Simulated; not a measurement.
# C4H2F4: a spread of methods and bases, part 2 of 2

Gaussian basis; the settings change from run to run.

### 7 CAM-B3LYP/def2-TZVPP

Set apart from the defaults: density fitting with def2-universal-jkfit, D4 dispersion, high accuracy.

in.yaml

```yaml
crystal:
  periodic: [false, false, false]
  atoms:
    - {symbol: F, position_ang: [0.021080, 1.427847, 2.069873]}
    - {symbol: C, position_ang: [0.520567, 0.220965, 1.791367]}
    - {symbol: C, position_ang: [0.364405, -0.314543, 0.583076]}
    - {symbol: F, position_ang: [0.892492, -1.527560, 0.378570]}
    - {symbol: C, position_ang: [-0.324065, 0.303053, -0.518063]}
    - {symbol: C, position_ang: [-0.490341, -0.215079, -1.727732]}
    - {symbol: F, position_ang: [-1.131211, 0.405090, -2.689046]}
    - {symbol: F, position_ang: [-0.064076, -1.375424, -2.145713]}
    - {symbol: H, position_ang: [1.041944, -0.258249, 2.608175]}
    - {symbol: H, position_ang: [-0.747695, 1.282600, -0.347604]}
basis:
  gaussian: {orbitals: def2-TZVPP, fitting: {mean_field: def2-universal-jkfit}}
hamiltonian: {xc: {name: CAM-B3LYP}, dispersion: d4}
accuracy: high
```

On the command line:

```
$ dft run in.yaml --threads 4 --pin off --events-out ev --progress --plain --max-ram 11315MiB
```

The log of the run, shortened:

```text
Functional definition: CAM-B3LYP
  name "CAM-B3LYP"
  cite "Yanai, Tew & Handy, Chem. Phys. Lett. 393, 51 (2004) doi:10.1016/j.cplett.2004.06.011"
  cite "Iikura, Tsuneda, Yanai & Hirao, J. Chem. Phys. 115, 3540 (2001) doi:10.1063/1.1383587"
  cite "Becke, Phys. Rev. A 38, 3098 (1988) doi:10.1103/PhysRevA.38.3098"
  cite "Lee, Yang & Parr, Phys. Rev. B 37, 785 (1988) doi:10.1103/PhysRevB.37.785"
  cite "Vosko, Wilk & Nusair, Can. J. Phys. 58, 1200 (1980) doi:10.1139/p80-159"
[...]
  # Exact exchange under (alpha + beta erf(omega r))/r, Becke's under what is left of 1/r.
[...]
644 factors; integrals over basis functions are off by at most 1.6e0 eV
644 factors; integrals over basis functions are off by at most 7.1e-7 eV
[...]
mean field -15048.01069124 eV, -553.0041929951 hartree, gradient 8.8e-8 eV, S^2 0.000000; 0 other end points of the search recorded, 0 dependent functions left out
reference -15048.01071039 eV, -553.0041936987 hartree; 31, 31 occupied and 245, 245 virtual orbitals, 644 factors
Total energy: -15048.17836300 eV, -553.0103548187 hartree
```

Wall time 7.5 s (4 threads of Arm Neoverse V1, shared host); peak memory 0.82 GiB.

### 8 PBE0-DH/aug-cc-pVDZ

in.yaml, as its differences from that of step 7:

```diff
@@ -14,4 +14,4 @@
 basis:
-  gaussian: {orbitals: def2-TZVPP, fitting: {mean_field: def2-universal-jkfit}}
-hamiltonian: {xc: {name: CAM-B3LYP}, dispersion: d4}
-accuracy: high
+  gaussian: {orbitals: aug-cc-pVDZ}
+hamiltonian: {xc: {name: PBE0-DH}}
+output: {forces: true}
```

The command is unchanged.

The log of the run, shortened:

```text
Functional definition: PBE0-DH
  name "PBE0-DH"
  cite "Brémond & Adamo, J. Chem. Phys. 135, 024106 (2011) doi:10.1063/1.3604569"
  cite "Perdew, Burke & Ernzerhof, Phys. Rev. Lett. 77, 3865 (1996) doi:10.1103/PhysRevLett.77.3865"
[...]
1960 factors; integrals over basis functions are off by at most 3.3e-4 eV
[...]
mean field -15026.02234438 eV, -552.1961361522 hartree, gradient 7.9e-6 eV, S^2 0.000000; 0 other end points of the search recorded, 0 dependent functions left out
8 core orbitals not correlated: weight in the atoms' cores, before any rotation towards them, 1.000 or more for the frozen orbitals, at most 0.000 for the correlated occupied ones
reference -15026.02238363 eV, -552.1961375947 hartree; 23, 23 occupied and 171, 171 virtual orbitals, 1960 factors
second order -44.39399632 eV of doubles, -0.00000000 eV of singles
[...]
Total energy: -15031.57163317 eV, -552.4000687538 hartree
Atom 0 at     0.021080     1.427847     2.069873 Å, force    -0.095343     0.211707     0.025787 eV/Å
Atom 1 at     0.520567     0.220965     1.791367 Å, force     0.085876    -0.116296     0.081166 eV/Å
Atom 2 at     0.364405    -0.314543     0.583076 Å, force    -0.030526     0.038143    -0.032912 eV/Å
Atom 3 at     0.892492    -1.527560     0.378570 Å, force     0.072423    -0.174941    -0.040536 eV/Å
Atom 4 at    -0.324065     0.303053    -0.518063 Å, force    -0.028850     0.071922     0.019652 eV/Å
Atom 5 at    -0.490341    -0.215079    -1.727732 Å, force     0.029914    -0.001838     0.083657 eV/Å
Atom 6 at    -1.131211     0.405090    -2.689046 Å, force    -0.097507     0.084123    -0.160734 eV/Å
Atom 7 at    -0.064076    -1.375424    -2.145713 Å, force     0.059931    -0.177294    -0.079599 eV/Å
Atom 8 at     1.041944    -0.258249     2.608175 Å, force     0.051565    -0.042907     0.087845 eV/Å
Atom 9 at    -0.747695     1.282600    -0.347604 Å, force    -0.047482     0.107380     0.015674 eV/Å
Dipole moment:    -0.000413     0.096326     0.134876 e Å
```

Wall time 21 s (4 threads of Arm Neoverse V1, shared host); peak memory 0.81 GiB.

Largest force 0.234 eV/Å, dipole 0.80 D.

### 9 LC-wPBE/6-31G

Set apart from the defaults: atoms shaken by 0.15 Å, a point charge of 2.00 e beside it, relativity set to none, high accuracy, the search for lower states set to light.

in.yaml

```yaml
crystal:
  periodic: [false, false, false]
  atoms:
    - {symbol: F, position_ang: [-0.018634, 1.833871, 2.209691]}
    - {symbol: C, position_ang: [0.409556, 0.224564, 2.009171]}
    - {symbol: C, position_ang: [0.235523, -0.357634, 0.264965]}
    - {symbol: F, position_ang: [0.935229, -1.410949, 0.265067]}
    - {symbol: C, position_ang: [-0.193892, 0.306864, -0.246399]}
    - {symbol: C, position_ang: [-0.540771, -0.172043, -1.804369]}
    - {symbol: F, position_ang: [-0.851111, 0.241256, -2.964511]}
    - {symbol: F, position_ang: [-0.232329, -1.309782, -2.125875]}
    - {symbol: H, position_ang: [1.258937, -0.240311, 2.409607]}
    - {symbol: H, position_ang: [-1.143093, 1.068390, -0.496142]}
basis:
  gaussian: {orbitals: 6-31G, point_charges: [{charge: 2.00, position_ang: [3.775, 0.045, 0.463]}]}
hamiltonian: {xc: {name: LC-wPBE}, pseudopotentials: {relativity: none}}
accuracy: high
scf: {lower_state_search: light}
```

Same command.

The log of the run, shortened:

```text
Functional definition: LC-wPBE
  name "LC-wPBE"
  cite "Vydrov & Scuseria, J. Chem. Phys. 125, 234109 (2006) doi:10.1063/1.2409292"
  cite "Heyd & Scuseria, J. Chem. Phys. 120, 7274 (2004) doi:10.1063/1.1668634"
  cite "Ernzerhof & Perdew, J. Chem. Phys. 109, 3313 (1998) doi:10.1063/1.476928"
  cite "Perdew, Burke & Ernzerhof, Phys. Rev. Lett. 77, 3865 (1996) doi:10.1103/PhysRevLett.77.3865"
  parent pbe
[...]
1836 factors; integrals over basis functions are off by at most 3.9e-9 eV
545 factors; integrals over basis functions are off by at most 2.1e-9 eV
[...]
mean field -15011.33540968 eV, -551.6564012573 hartree, gradient 8.5e-8 eV, S^2 0.000000; 0 other end points of the search recorded, 0 dependent functions left out
reference -15011.33540968 eV, -551.6564012573 hartree; 31, 31 occupied and 45, 45 virtual orbitals, 1836 factors
Total energy: -15011.33540968 eV, -551.6564012573 hartree
```

Wall time 3.3 s (4 threads of Arm Neoverse V1, shared host); peak memory 0.25 GiB.

### 10 wPBEh/6-31++G**

This run has high accuracy.

in.yaml

```yaml
crystal:
  periodic: [false, false, false]
  atoms:
    - {symbol: F, position_ang: [0.021080, 1.427847, 2.069873]}
    - {symbol: C, position_ang: [0.520567, 0.220965, 1.791367]}
    - {symbol: C, position_ang: [0.364405, -0.314543, 0.583076]}
    - {symbol: F, position_ang: [0.892492, -1.527560, 0.378570]}
    - {symbol: C, position_ang: [-0.324065, 0.303053, -0.518063]}
    - {symbol: C, position_ang: [-0.490341, -0.215079, -1.727732]}
    - {symbol: F, position_ang: [-1.131211, 0.405090, -2.689046]}
    - {symbol: F, position_ang: [-0.064076, -1.375424, -2.145713]}
    - {symbol: H, position_ang: [1.041944, -0.258249, 2.608175]}
    - {symbol: H, position_ang: [-0.747695, 1.282600, -0.347604]}
basis:
  gaussian: {orbitals: "6-31++G**"}
hamiltonian: {xc: {name: wPBEh}}
accuracy: high
output: {forces: true}
```

The command is unchanged.

The log of the run, shortened:

```text
Functional definition: wPBEh
  name "wPBEh"
  cite "Heyd, Scuseria & Ernzerhof, J. Chem. Phys. 118, 8207 (2003) doi:10.1063/1.1564060"
  cite "Krukau, Vydrov, Izmaylov & Scuseria, J. Chem. Phys. 125, 224106 (2006) doi:10.1063/1.2404663"
  cite "Heyd & Scuseria, J. Chem. Phys. 120, 7274 (2004) doi:10.1063/1.1668634"
  cite "Ernzerhof & Perdew, J. Chem. Phys. 109, 3313 (1998) doi:10.1063/1.476928"
  cite "Perdew, Burke & Ernzerhof, Phys. Rev. Lett. 77, 3865 (1996) doi:10.1103/PhysRevLett.77.3865"
  parent pbe
[...]
3439 factors; integrals over basis functions are off by at most 8.5e-9 eV
150 factors; integrals over basis functions are off by at most 1.2e-9 eV
[...]
mean field -15033.00663873 eV, -552.4528042356 hartree, gradient 3.5e-8 eV, S^2 0.000000; 0 other end points of the search recorded, 0 dependent functions left out
[...]
Atom 0 at     0.021080     1.427847     2.069873 Å, force    -0.158371     0.380140     0.083975 eV/Å
Atom 1 at     0.520567     0.220965     1.791367 Å, force     0.213602    -0.258804     0.245745 eV/Å
Atom 2 at     0.364405    -0.314543     0.583076 Å, force    -0.162296     0.226821    -0.143828 eV/Å
Atom 3 at     0.892492    -1.527560     0.378570 Å, force     0.169103    -0.392617    -0.071712 eV/Å
Atom 4 at    -0.324065     0.303053    -0.518063 Å, force    -0.004658     0.123930     0.162118 eV/Å
Atom 5 at    -0.490341    -0.215079    -1.727732 Å, force     0.023836     0.063194     0.158366 eV/Å
Atom 6 at    -1.131211     0.405090    -2.689046 Å, force    -0.249874     0.251320    -0.361429 eV/Å
Atom 7 at    -0.064076    -1.375424    -2.145713 Å, force     0.175025    -0.459047    -0.147748 eV/Å
Atom 8 at     1.041944    -0.258249     2.608175 Å, force     0.019124    -0.001779     0.053004 eV/Å
Atom 9 at    -0.747695     1.282600    -0.347604 Å, force    -0.025491     0.066841     0.021509 eV/Å
Dipole moment:     0.000685     0.094123     0.134898 e Å
```

Run time: 13 s. Hardware: 4 threads of Arm Neoverse V1, shared host; peak memory 0.94 GiB.

Largest force 0.513 eV/Å, dipole 0.79 D.

### 11 The runs in one table

| level | charge | multiplicity | geometry | functions | energy (eV) | time |
| --- | --- | --- | --- | --- | --- | --- |
| HF/def2-TZVPP | 0 | 1 | relaxed | 276 | -14981.375 | 5.5 s |
| MP2/def2-TZVPD | 0 | 3 | shaken | 326 | -15013.148 | 4.6 min |
| PBE/ANO-RCC-VTZP | 0 | 1 | relaxed, point charge | 268 | -15049.222 | 8.5 s |
| SPW92/cc-pVTZ-DK | 0 | 1 | relaxed | 268 | -14956.422 | 2.8 s |
| B2PLYP/cc-pVTZ | 0 | 1 | shaken | 268 | -15024.251 | 66 s |
| CAM-B3LYP/def2-TZVPP | 0 | 1 | relaxed | 276 | -15048.178 | 7.5 s |
| PBE0-DH/aug-cc-pVDZ | 0 | 1 | relaxed | 202 | -15031.572 | 21 s |
| LC-wPBE/6-31G | 0 | 1 | shaken, point charge | 76 | -15011.335 | 3.3 s |
| wPBEh/6-31++G** | 0 | 1 | relaxed | 164 | -15033.007 | 13 s |

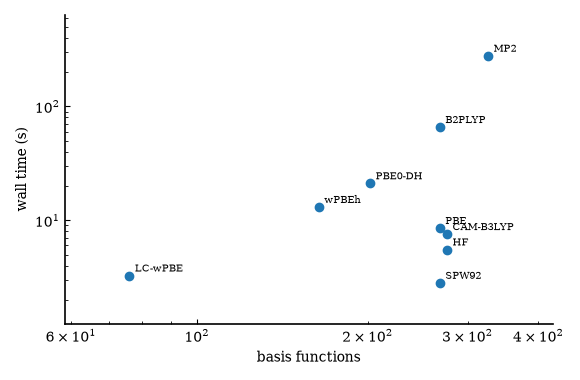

Wall time against the number of basis functions (shared host).

### 12 What came out

This closing draws on all 2 parts.

| quantity | value |
| --- | --- |
| runs | 9 |
| quickest | SPW92/cc-pVTZ-DK, 2.8 s |
| slowest | MP2/def2-TZVPD, 4.6 min |
| spread of total energies, same state and geometry | 91.8 eV |
| dipole, same state and geometry | 0.79 to 0.85 D |

**Reading.** Run time spans a factor of 99, from SPW92/cc-pVTZ-DK to MP2/def2-TZVPD. The jobs differ in tasks and options as well as level. Total energies at one charge and spin differ by 92 eV between levels, so only differences within one level mean anything. At the PBE0-D4/def2-TZVP geometry and in the same state, the sound runs without point charges leave forces up to 1.70 eV/Å (HF/def2-TZVPP), against 83.2 eV/Å where the atoms were moved. At that geometry and state the dipole changes by 8 % between the lowest and highest value.
